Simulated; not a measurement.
# LaBe: one candidate of a structure search

Where does this trial cell of LaBe go when cell and atoms are let free?

Method: DFT PBE, scalar-relativistic, plane waves, PAW.

## (1) The starting structure

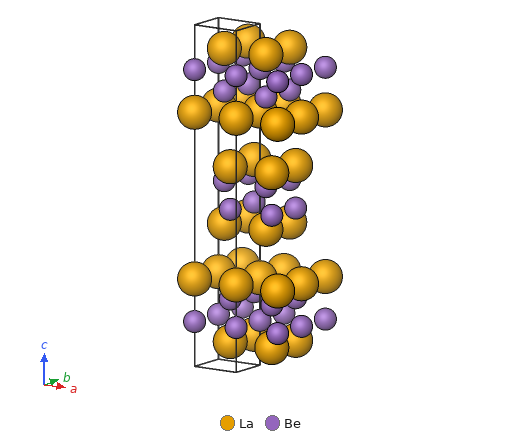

Start, viewed slightly off an axis; lanthanum amber, beryllium purple. 2×2×1 cells are drawn. The cell drawn here is the conventional one.

As a file:

```
La Be
1.0
     1.83322    1.05841    6.35033
    -1.83322    1.05841    6.35033
     0.00000   -2.11682    6.35033
La Be
2 2
Direct
  0.25603 0.25603 0.25603
  0.74397 0.74397 0.74397
  0.13128 0.13128 0.13128
  0.86872 0.86872 0.86872
```

The cell is invented: species swapped into a database cell of NiTe (R-3m, No. 166), with Be on the Ni sites and La on the Te sites. Lengths come from tabulated atomic sizes and are only a guess.

## (2) A first look at the guess

Input file input.yaml:

```yaml
crystal:
  lattice:
    - [1.8332201, 1.05841012, 6.35032954]
    - [-1.8332201, 1.05841012, 6.35032954]
    - [0.0, -2.11682024, 6.35032954]
  atoms:
    - { symbol: La, position: [0.25603211, 0.25603211, 0.25603211] }
    - { symbol: La, position: [0.74396789, 0.74396789, 0.74396789] }
    - { symbol: Be, position: [0.13128357, 0.13128357, 0.13128357] }
    - { symbol: Be, position: [0.86871643, 0.86871643, 0.86871643] }
basis:
  ecutwfc: 420
kpoints:
  mp_grid: { grid: [6, 6, 6] }
hamiltonian:
  xc: pbe
scf:
  occupations: { method: gaussian, width: 0.1 }
  lower_state_search: "off"
output:
  forces: true
  stress: true
  eigenvalues: true
```

Run with:

```bash
$ dft run input.yaml --threads 1 --pin off --max-ram 2560MiB --backend cpu --events-out ev --progress --plain --runs-dir out
```

Standard output (excerpt; [...] marks lines left out):

```text
[...]
SCF converged after 8 iterations
Free energy (F): -12679.130781 eV
[...]
E sigma→0 (E₀):  -12679.120519 eV
Entropy (-TS):   -0.020525 eV (-5.131 meV/atom)
Fermi energy:    12.384043 eV
[...]
--- Forces (eV/Å), atoms counted from 1 ---
  atom   1  La    -0.00000000    -0.00000000     4.92482585
  atom   2  La     0.00000000     0.00000000    -4.92482585
  atom   3  Be    -0.00000000    -0.00000000     2.46842272
  atom   4  Be     0.00000000     0.00000000    -2.46842272
[...]
--- Stress (GPa, compression-positive) ---
       30.511849       0.000000      -0.000000
        0.000000      30.511849      -0.000000
       -0.000000      -0.000000      30.623398
  P = ⅓ Tr σ = 30.5490 GPa (305.490 kbar)
--- Band table (eV; the first three rows and the last of 32) ---
  k-point 0: bands = ["-19.4463", "-19.2441", "-4.3328", "-2.7795", "-2.7039", "-2.7039", "-2.4949", "-2.4949", "8.2333", "9.8641", "10.7794", "11.8713", "11.8713", "12.6597", "12.6597", "14.3085", "14.4884"]
[...]
```

Run time: 3.1 s. Hardware: 1 thread of Arm Neoverse V2, shared host; peak memory 0.34 GiB.

Read-out: pressure 30.5 GPa, largest force 4.92 eV/Å, gap on this mesh none (metal). A guess like this is first relaxed loosely on the coarse mesh.

## (3) Rough relaxation on the coarse mesh

Edit input.yaml of step 2 so:

```diff
@@ -23 +23,6 @@
   eigenvalues: true
+relax:
+  adjacent_minimum: "off"
+  f_tol: 0.04
+  max_steps: 70
+  cell: { stress_tol: 0.4 }
```

Run with:

```bash
$ dft run input.yaml --threads 1 --pin off --max-ram 2560MiB --backend cpu --events-out ev --progress --plain --runs-dir out
```

Standard output:

```text
Warning: RAYON_NUM_THREADS=1 ignored (pool sized by the plan → 1); use --threads N
basis.fft_grid_basis auto: the FFT boxes are laid along the combinations [[1, 0, -1], [0, 1, -1], [0, 0, 1]] of the cell's own vectors, 3.666, 3.666 and 6.694 Å long. The dense box has 25×25×45 points. Along the cell's own vectors, as sized, it would have 45×45×45, 3.24 times as many. Of the 12 symmetry operations that the crystal satisfies within crystal.symmetry.tolerance (time reversal apart; of a slab, those that keep its plane) the dense box along the cell's own vectors carries 12, and the one as laid loses 8 of those. basis.fft_grid_basis: typed keeps the cell's own vectors: state it where this run's energies or levels are differenced outside the engine with another run's, or held beside a run that keeps those vectors.
Engine: dft, aarch64-unknown-linux-gnu
Pseudopotentials: kind: paw
Pseudopotential: La, paw, valence charge 11, recommended cutoff 420 eV (normal), La.paw
Pseudopotential: Be, paw, valence charge 2, recommended cutoff 420 eV (normal), Be.paw
Functional definition: PBE
  parameter kappa = 0.804
  parameter beta = 0.06672455060314922
  exchange = pbe_x(kappa = kappa, mu = beta*pi^2/3)
  correlation = pbe_c(beta = beta)
Crystal: 4 atoms, lattice volume = 73.929 Å³
Basis set: ecut = 420 eV, 1461 PW (Γ), FFT grids on a1−a3, a2−a3, a3, exchange–correlation on 50×50×90 points (8 copies of the dense FFT grid, shifted against one another)
Bands: 17, of which v1, the nominal top of the filled ones, is band 13 counted from 1 (12 counted from 0)
Symmetry: 12 space group operations
Space group: R-3m (ITA 166), of the structure as read, at distance tolerance 4.2e-5 Å
k-points: 32 of 216
Non-local potential: La, projectors of the file, l = 0: 3, l = 1: 2, l = 2: 2, l = 3: 3
Non-local potential: Be, projectors of the file, l = 0: 2, l = 1: 2, l = 2: 1
PAW form: soft (Blöchl's): semilocal exchange-correlation on the pseudo side does not see the compensation charge
PAW one-centre angular grid: La, 590 points (default); XC on 64 Gauss nodes
PAW one-centre angular grid: Be, 110 points (default); XC on 64 Gauss nodes
Initial density: superposition of atomic densities (neutral atoms: chi_scale 0, normalization atom), corrected by the library's trained network
Initial wavefunctions: pseudopotential atomic-orbital guess
Functional: x = pbe(κ = 0.804, μ = 0.2195149727645171), c = pbe(β = 0.06672455060314922)
SCF iter   1: F=—  HF=-12679.270041 eV  |F-HF|=—  |Δ(HF+E_count)|=         —  Δρ=1.44e-2  dr2=9.36e-1  ethr=1.77e-3  ⟨swp⟩=6.9  Hψ=3251  notcnv=0
preconditioner: auto → Kerker (q_TF=auto, 2.292 Å⁻¹)  [metal: Δε(μ)=0.005 eV  Ē_g=10.672 eV  σ=0.100 eV  W_gap=0.03  n_scr=16 (ndim 8)  ℏωp=20.3 eV  f_vac=0.000  D(μ)=3.64/eV (n_scr^D=30)]
SCF iter   2: F=—  HF=-12679.159669 eV  |F-HF|=—  |Δ(HF+E_count)|=   1.10e-1  Δρ=7.29e-3  dr2=2.34e-1  ethr=1.77e-3  ⟨swp⟩=2.0  Hψ=909  notcnv=0  defer=2
SCF iter   3: F=—  HF=-12679.131077 eV  |F-HF|=—  |Δ(HF+E_count)|=   2.86e-2  Δρ=1.36e-3  dr2=3.08e-3  ethr=8.99e-4  ⟨swp⟩=2.1  Hψ=805  notcnv=0  defer=2
SCF iter   4: F=—  HF=-12679.130870 eV  |F-HF|=—  |Δ(HF+E_count)|=   2.07e-4  Δρ=5.01e-4  dr2=8.07e-4  ethr=1.18e-5  ⟨swp⟩=2.1  Hψ=934  notcnv=0  defer=2
SCF iter   5: F=—  HF=-12679.130800 eV  |F-HF|=—  |Δ(HF+E_count)|=   6.95e-5  Δρ=1.85e-4  dr2=1.38e-4  ethr=3.10e-6  ⟨swp⟩=1.1  Hψ=544  notcnv=0  defer=2
SCF iter   6: F=—  HF=-12679.130788 eV  |F-HF|=—  |Δ(HF+E_count)|=   1.18e-5  Δρ=3.15e-5  dr2=3.03e-6  ethr=5.30e-7  ⟨swp⟩=2.2  Hψ=713  notcnv=0  defer=2
SCF iter   7: F=—  HF=-12679.130781 eV  |F-HF|=—  |Δ(HF+E_count)|=   7.20e-6  Δρ=5.01e-6  dr2=2.34e-8  ethr=3.85e-10  ⟨swp⟩=5.6  Hψ=2786  notcnv=0
SCF iter   8: F=-12679.130781 eV  HF=-12679.130781 eV  |F-HF|=3.20e-10  |Δ(HF+E_count)|=   3.66e-9  Δρ=1.20e-6  dr2=1.48e-9  ethr=8.99e-11  ⟨swp⟩=2.0  Hψ=2025  notcnv=0
SCF 1 converged in 8 iterations: F = -12679.130781 eV  dr2 = 1.48e-9
relax step   1: F+E_penalty+E_count = -12679.13078126 eV  Δ(F+E_penalty+E_count) = +0.000e0 eV  max|allowed force component| = 4.925e0 eV/Å  Δτ_max = 0.0000 Å  P = +30.549 GPa  Ω = 73.929 Å³  (8 SCF iters, dr2 threshold 1.00e-7 eV, accepted)
Crystal: 4 atoms, lattice volume = 81.537 Å³
Basis set: ecut = 420 eV, 1605 PW (Γ), FFT grids on a1−a3, a2−a3, a3, exchange–correlation on 50×50×90 points (8 copies of the dense FFT grid, shifted against one another)
Initial density: handed on by an earlier stage of this run
Initial wavefunctions: those handed on with the density
SCF iter   1: F=—  HF=-12683.146114 eV  |F-HF|=—  |Δ(HF+E_count)|=         —  Δρ=4.02e-2  dr2=8.79e0  ethr=3.10e-3  ⟨swp⟩=10.8  Hψ=4287  notcnv=0
preconditioner: auto → Kerker (q_TF=auto, 2.255 Å⁻¹)  [metal: Δε(μ)=0.021 eV  Ē_g=10.538 eV  σ=0.100 eV  W_gap=0.12  n_scr=16 (ndim 8)  ℏωp=19.3 eV  f_vac=0.000  D(μ)=3.13/eV (n_scr^D=28)]
SCF iter   2: F=—  HF=-12682.171693 eV  |F-HF|=—  |Δ(HF+E_count)|=   9.74e-1  Δρ=1.84e-2  dr2=1.69e0  ethr=3.10e-3  ⟨swp⟩=3.4  Hψ=1219  notcnv=0
SCF iter   3: F=—  HF=-12681.939352 eV  |F-HF|=—  |Δ(HF+E_count)|=   2.32e-1  Δρ=2.57e-3  dr2=8.08e-3  ethr=3.10e-3  ⟨swp⟩=3.0  Hψ=902  notcnv=0
SCF iter   4: F=—  HF=-12681.936895 eV  |F-HF|=—  |Δ(HF+E_count)|=   2.46e-3  Δρ=7.48e-4  dr2=1.75e-3  ethr=3.11e-5  ⟨swp⟩=2.5  Hψ=1178  notcnv=0
SCF iter   5: F=—  HF=-12681.936597 eV  |F-HF|=—  |Δ(HF+E_count)|=   2.98e-4  Δρ=2.06e-4  dr2=6.46e-5  ethr=6.75e-6  ⟨swp⟩=2.3  Hψ=690  notcnv=0
SCF iter   6: F=—  HF=-12681.936624 eV  |F-HF|=—  |Δ(HF+E_count)|=   2.70e-5  Δρ=4.65e-5  dr2=2.58e-6  ethr=2.48e-7  ⟨swp⟩=2.7  Hψ=875  notcnv=0
SCF iter   7: F=-12681.936624 eV  HF=-12681.936624 eV  |F-HF|=2.78e-8  |Δ(HF+E_count)|=   5.05e-7  Δρ=1.00e-5  dr2=1.03e-7  ethr=1.54e-9  ⟨swp⟩=8.9  Hψ=3908  notcnv=0
SCF 2 converged in 7 iterations: F = -12681.936624 eV  dr2 = 1.03e-7
relax step   2: F+E_penalty+E_count = -12681.93662427 eV  Δ(F+E_penalty+E_count) = -2.806e0 eV  max|allowed force component| = 1.903e0 eV/Å  Δτ_max = 0.1957 Å  P = +13.942 GPa  Ω = 81.537 Å³  energy of the carried Pulay correction = -7.562e-4 eV  (7 SCF iters, dr2 threshold 4.00e-7 eV, accepted)
Crystal: 4 atoms, lattice volume = 87.749 Å³
Basis set: ecut = 420 eV, 1703 PW (Γ), FFT grids on a1−a3, a2−a3, a3, exchange–correlation on 50×50×90 points (8 copies of the dense FFT grid, shifted against one another)
SCF iter   1: F=—  HF=-12683.204285 eV  |F-HF|=—  |Δ(HF+E_count)|=         —  Δρ=1.74e-2  dr2=1.71e0  ethr=3.10e-3  ⟨swp⟩=11.9  Hψ=4518  notcnv=0
preconditioner: auto → Kerker (q_TF=auto, 2.228 Å⁻¹)  [metal: Δε(μ)=0.012 eV  Ē_g=10.531 eV  σ=0.100 eV  W_gap=0.07  n_scr=16 (ndim 8)  ℏωp=18.6 eV  f_vac=0.000  D(μ)=4.08/eV (n_scr^D=36)]
SCF iter   2: F=—  HF=-12683.016444 eV  |F-HF|=—  |Δ(HF+E_count)|=   1.88e-1  Δρ=8.08e-3  dr2=3.26e-1  ethr=3.10e-3  ⟨swp⟩=3.3  Hψ=1060  notcnv=0  defer=2
SCF iter   3: F=—  HF=-12682.981311 eV  |F-HF|=—  |Δ(HF+E_count)|=   3.51e-2  Δρ=1.34e-3  dr2=3.57e-3  ethr=1.25e-3  ⟨swp⟩=2.7  Hψ=821  notcnv=0  defer=2
SCF iter   4: F=—  HF=-12682.981034 eV  |F-HF|=—  |Δ(HF+E_count)|=   2.76e-4  Δρ=5.40e-4  dr2=1.20e-3  ethr=1.37e-5  ⟨swp⟩=2.5  Hψ=1019  notcnv=0  defer=2
SCF iter   5: F=—  HF=-12682.980919 eV  |F-HF|=—  |Δ(HF+E_count)|=   1.15e-4  Δρ=1.63e-4  dr2=1.14e-4  ethr=4.63e-6  ⟨swp⟩=1.2  Hψ=552  notcnv=0  defer=2
SCF iter   6: F=—  HF=-12682.980770 eV  |F-HF|=—  |Δ(HF+E_count)|=   1.49e-4  Δρ=2.72e-5  dr2=1.31e-6  ethr=4.40e-7  ⟨swp⟩=2.0  Hψ=659  notcnv=0  defer=2
SCF iter   7: F=-12682.980771 eV  HF=-12682.980771 eV  |F-HF|=2.11e-8  |Δ(HF+E_count)|=   3.92e-7  Δρ=6.62e-6  dr2=6.77e-8  ethr=1.54e-9  ⟨swp⟩=9.6  Hψ=3974  notcnv=0
SCF 3 converged in 7 iterations: F = -12682.980771 eV  dr2 = 6.77e-8
relax step   3: F+E_penalty+E_count = -12682.98077077 eV  Δ(F+E_penalty+E_count) = -1.044e0 eV  max|allowed force component| = 8.009e-1 eV/Å  Δτ_max = 0.1287 Å  P = +6.563 GPa  Ω = 87.749 Å³  energy of the carried Pulay correction = -1.321e-3 eV  (7 SCF iters, dr2 threshold 4.00e-7 eV, accepted)
[... from here on, the SCF cycles and remarks between the steps are left out ...]
relax step   4: F+E_penalty+E_count = -12683.37249362 eV  Δ(F+E_penalty+E_count) = -3.917e-1 eV  max|allowed force component| = 3.555e-1 eV/Å  Δτ_max = 0.0932 Å  P = +3.176 GPa  Ω = 91.999 Å³  energy of the carried Pulay correction = -1.684e-3 eV  (7 SCF iters, dr2 threshold 4.00e-7 eV, accepted)
relax step   5: F+E_penalty+E_count = -12683.54666261 eV  Δ(F+E_penalty+E_count) = -1.742e-1 eV  max|allowed force component| = 1.858e-1 eV/Å  Δτ_max = 0.0602 Å  P = +1.352 GPa  Ω = 95.285 Å³  energy of the carried Pulay correction = -1.952e-3 eV  (7 SCF iters, dr2 threshold 4.00e-7 eV, accepted)
relax step   6: F+E_penalty+E_count = -12683.64805594 eV  Δ(F+E_penalty+E_count) = -1.014e-1 eV  max|allowed force component| = 2.292e-1 eV/Å  Δτ_max = 0.0134 Å  P = +1.400 GPa  Ω = 93.782 Å³  energy of the carried Pulay correction = -1.830e-3 eV  (6 SCF iters, dr2 threshold 4.00e-7 eV, accepted)
relax step   7: F+E_penalty+E_count = -12683.67930583 eV  Δ(F+E_penalty+E_count) = -3.125e-2 eV  max|allowed force component| = 1.617e-1 eV/Å  Δτ_max = 0.0128 Å  P = +0.271 GPa  Ω = 95.049 Å³  energy of the carried Pulay correction = -1.933e-3 eV  (6 SCF iters, dr2 threshold 4.00e-7 eV, accepted)
relax step   8: F+E_penalty+E_count = -12683.68571882 eV  Δ(F+E_penalty+E_count) = -6.413e-3 eV  max|allowed force component| = 2.860e-3 eV/Å  Δτ_max = 0.0208 Å  P = -0.138 GPa  Ω = 95.184 Å³  energy of the carried Pulay correction = -1.944e-3 eV  (6 SCF iters, dr2 threshold 4.00e-7 eV, accepted)
relax step   9: F+E_penalty+E_count = -12683.73381791 eV  Δ(F+E_penalty+E_count) = -4.810e-2 eV  max|allowed force component| = 4.342e-3 eV/Å  Δτ_max = 0.0000 Å  P = +0.459 GPa  Ω = 95.184 Å³  stress off target by 1.20e0 GPa  SCF on the basis re-selected at this cell (its energy is not comparable with the rows above)  (6 SCF iters)
relax step  10: F+E_penalty+E_count = -12683.73775893 eV  Δ(F+E_penalty+E_count) = -3.941e-3 eV  max|allowed force component| = 1.835e-2 eV/Å  Δτ_max = 0.0027 Å  P = +0.208 GPa  Ω = 95.542 Å³  energy of the carried Pulay correction = -2.250e-5 eV  (5 SCF iters, dr2 threshold 4.00e-7 eV, accepted)
iter 1 solved again at ethr=7.72e-8 eV; its pass at ethr=3.10e-3 eV (dr2=2.01e-5 eV) is discarded
SCF iter   1: F=—  HF=-12683.737805 eV  |F-HF|=—  |Δ(HF+E_count)|=         —  Δρ=6.96e-6  dr2=5.53e-8  ethr=7.72e-8  ⟨swp⟩=4.6  Hψ=6203  notcnv=0
preconditioner: auto → Kerker (q_TF=auto, 2.196 Å⁻¹)  [metal: Δε(μ)=0.090 eV  Ē_g=10.539 eV  σ=0.100 eV  W_gap=0.44  n_scr=16 (ndim 8)  ℏωp=17.8 eV  f_vac=0.000  D(μ)=2.61/eV (n_scr^D=16)]
SCF iter   2: F=—  HF=-12683.737776 eV  |F-HF|=—  |Δ(HF+E_count)|=   2.90e-5  Δρ=4.28e-6  dr2=1.79e-8  ethr=2.13e-10  ⟨swp⟩=2.1  Hψ=917  notcnv=0
SCF iter   3: F=—  HF=-12683.737776 eV  |F-HF|=—  |Δ(HF+E_count)|=   1.12e-8  Δρ=1.03e-6  dr2=4.46e-9  ethr=6.87e-11  ⟨swp⟩=2.0  Hψ=705  notcnv=0
SCF iter   4: F=-12683.737776 eV  HF=-12683.737776 eV  |F-HF|=0.00e0  |Δ(HF+E_count)|=  1.75e-10  Δρ=4.41e-7  dr2=2.11e-10  ethr=9.85e-12  ⟨swp⟩=4.4  Hψ=1975  notcnv=0
SCF 11 converged in 4 iterations: F = -12683.737776 eV  dr2 = 2.11e-10
relax step  11: F+E_penalty+E_count = -12683.73777643 eV  Δ(F+E_penalty+E_count) = -1.750e-5 eV  max|allowed force component| = 1.824e-2 eV/Å  Δτ_max = 0.0000 Å  P = +0.208 GPa  Ω = 95.542 Å³  stress off target by 2.39e-1 GPa  SCF on the basis re-selected at this cell (its energy is not comparable with the rows above)  (4 SCF iters)
basis re-selected at this cell: Δ(F+E_penalty+E_count) = -1.750e-5 eV, ΔP = -0.000 GPa vs the last step (what re-selecting the basis moved, of the pressure what is left beyond the Pulay correction that the steps carried, after the strain that the cell walked since its last selection, with what the two solves' SCF thresholds leave and, on support functions, any second-order correction that the steps lacked; it is no measure of the basis error at this ecutwfc). This SCF's stress stands 2.39e-1 GPa from its target on what of the cell is left free (relax.cell.stress_tol is 4.00e-1 GPa) and its largest allowed force component is 1.82e-2 eV/Å (relax.f_tol is 4.00e-2 eV/Å): within both
SCF converged after 4 iterations
Free energy (F): -12683.737776 eV
Harris-Foulkes:  -12683.737776 eV  (|F-HF|=0.00e0)
Internal energy: -12683.724750 eV  (E = F + TS)
E sigma→0 (E₀):  -12683.731263 eV
Entropy (-TS):   -0.013026 eV (-3.257 meV/atom)
Fermi energy:    9.454772 eV
--- Per-component energies (eV) ---
  E_band       = -95.272203
  E_kinetic    = 421.484404
  E_local      = -833.956959  (includes V_loc(G=0)·N_el)
  E_nonlocal   = 200.123818
  E_hartree    = 289.431888
  E_xc         = -315.447260
  E_vxc        = -333.224901  (∫ρ·V_xc dr)
  E_paw        = -10951.025060  (= ΣΔE_a)
  E_vpaw       = -128.562591  (= ΣTr[D̂ρ^β])
  E_aug_tail   = -0.000001  (compensation charges beyond the density's cutoff)
  E_ewald      = -1494.335580
  E_smearing   = -0.013026  (= −TS)
  E_closure    = 0.000000  (closes the sum)
  Σ components = -12683.737776   (vs F -12683.737776, Δ=0.00e0)
--- Forces (eV/Å), atoms counted from 1 ---
  atom   1  La     0.00000000     0.00000000    -0.01824258
  atom   2  La    -0.00000000     0.00000000     0.01824258
  atom   3  Be    -0.00000000     0.00000000    -0.01443443
  atom   4  Be     0.00000000     0.00000000     0.01443443
  max |Σ_I F_I| component: 5.78e-19 eV/Å
--- Stress (GPa, compression-positive) ---
        0.239073       0.000000       0.000000
        0.000000       0.239073      -0.000000
        0.000000      -0.000000       0.144553
  P = ⅓ Tr σ = 0.2076 GPa (2.076 kbar)
--- Band table (eV; the first three rows and the last of 32) ---
  k-point 0: bands = ["-23.1414", "-22.9713", "-7.3953", "-6.3928", "-6.2319", "-6.2319", "-6.0849", "-6.0849", "3.7216", "7.3402", "7.7478", "8.9595", "10.7947", "10.8180", "10.8180", "10.8887", "10.8887"]
  k-point 1: bands = ["-23.0925", "-22.9416", "-7.3104", "-6.6632", "-6.4109", "-6.3245", "-6.2921", "-6.1414", "4.0875", "7.7693", "8.3155", "8.9845", "9.8854", "10.2247", "10.2275", "10.7380", "10.9005"]
  k-point 2: bands = ["-22.9866", "-22.8872", "-7.3075", "-7.2320", "-6.7935", "-6.4944", "-6.3600", "-6.2599", "5.0357", "7.6400", "8.1509", "8.4854", "8.7452", "10.1003", "10.3296", "10.6526", "10.9698"]
  k-point 31: bands = ["-23.1411", "-22.9716", "-7.3722", "-6.4258", "-6.2310", "-6.2310", "-6.0859", "-6.0859", "3.9999", "6.4151", "7.7951", "9.9622", "10.8063", "10.8314", "10.8314", "10.8588", "11.0283"]
--- Relaxed structure (9 steps of the walk, 9 accepted, 2 SCFs on fresh bases) ---
  F+E_penalty+E_count = -12683.73777643 eV   max|allowed force component| = 1.824e-2 eV/Å   (the final SCF, on the basis selected at the relaxed cell)
  cell:  # Å, volume = 95.5425 Å³
    - [1.8426856733761148, 1.0638750695555659, 8.122755310012586]
    - [-1.8426856733761148, 1.0638750695555659, 8.122755310012586]
    - [5.770683623510985e-33, -2.1277501391111335, 8.122755310012586]
  atoms:
    - { symbol: La, position: [0.27436128855423675, 0.27436128855423675, 0.2743612885542368] }
    - { symbol: La, position: [0.7256387114457631, 0.7256387114457631, 0.7256387114457632] }
    - { symbol: Be, position: [0.15109437366434217, 0.15109437366434217, 0.15109437366434222] }
    - { symbol: Be, position: [0.8489056263356577, 0.8489056263356577, 0.8489056263356578] }
```

Wall time 39 s (1 thread of Arm Neoverse V2, shared host); peak memory 0.37 GiB.

The steps of the relaxation:

```
step  E - E(step 1) (eV/cell)  largest force component (eV/Å)  pressure (GPa)  volume (Å³)
   1                   0.0000                          4.9248           30.55        73.93
   2                  -2.8058                          1.9027           13.94        81.54
   3                  -3.8500                          0.8009            6.56        87.75
   4                  -4.2417                          0.3555            3.18        92.00
   5                  -4.4159                          0.1858            1.35        95.28
   6                  -4.5173                          0.2292            1.40        93.78
   7                  -4.5485                          0.1617            0.27        95.05
   8                  -4.5549                          0.0029           -0.14        95.18
   9                  -4.6030                          0.0043            0.46        95.18
  10                  -4.6070                          0.0184            0.21        95.54
  11                  -4.6070                          0.0182            0.21        95.54
```

Step 1 is the start. Steps 9, 11 each repeat the geometry before them on a plane-wave basis chosen anew, so the energy can jump there without any move.

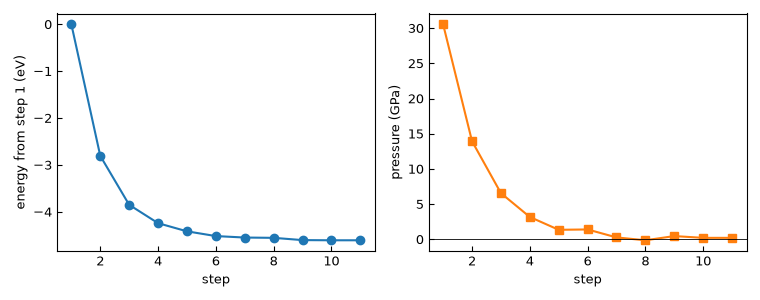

Energy and pressure along the relaxation.

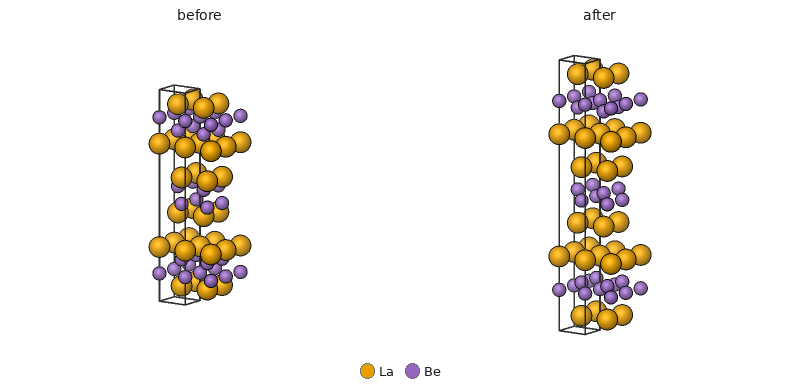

The structure before (left) and after (right) the relaxation, drawn at the same scale.

Lengths and angles in the start's conventional setting:

|  | before | after | change |
| --- | --- | --- | --- |
| a (Å) | 3.666 | 3.685 | +0.5 % |
| b (Å) | 3.666 | 3.685 | +0.5 % |
| c (Å) | 19.051 | 24.368 | +27.9 % |
| volume (Å³/atom) | 18.48 | 23.89 | +29.2 % |
| shortest distance (Å) | 2.353 | 2.259 | -4.0 % |
| space group (0.01 Å) | R-3m | R-3m | same |

The run keeps the 12 symmetry operations of the start, so it could not have lowered the symmetry.

(Continued in part 2 of 2.)
